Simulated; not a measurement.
# The crystal structure of Ta₂Se

Ta₂Se (space group P4/nmm, No. 129), with a = 3.329 Å and c = 9.768 Å. This is the relaxed structure, by LDA.

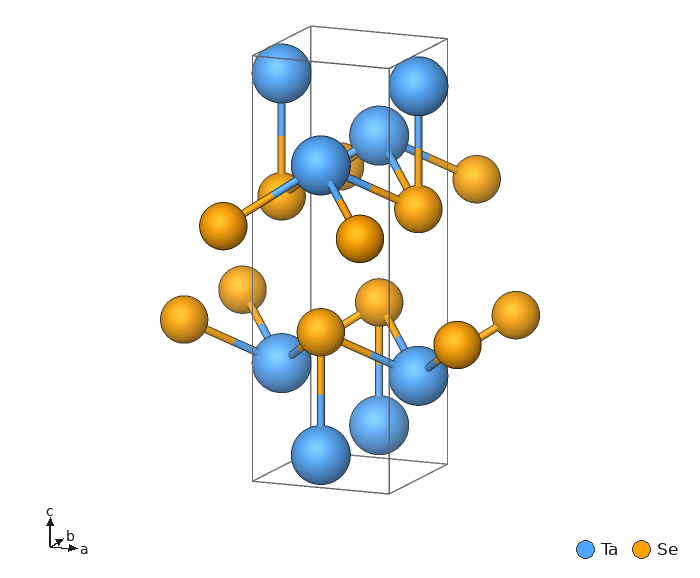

Thin lines mark the conventional cell. Atoms beyond the cell are drawn where they complete the neighbours of those inside.

Of the 4 Ta atoms in the cell, 2 have four Se neighbours, 2.64 Å away. The other 2 have one Se neighbour, 2.82 Å away. Each Se is bound to five Ta. The bonds drawn link the atoms into layers; none run from one layer to the next.

The conventional cell holds 2 formula units in 108.3 Å³, which makes a density of 13.52 g/cm³.

Measured cost: 1.8 min on 4 threads of Arm Neoverse V1, shared host (cell relaxation, LDA, Ta2Se, 6 atoms, k-mesh 14×14×6, cutoff 420 eV).
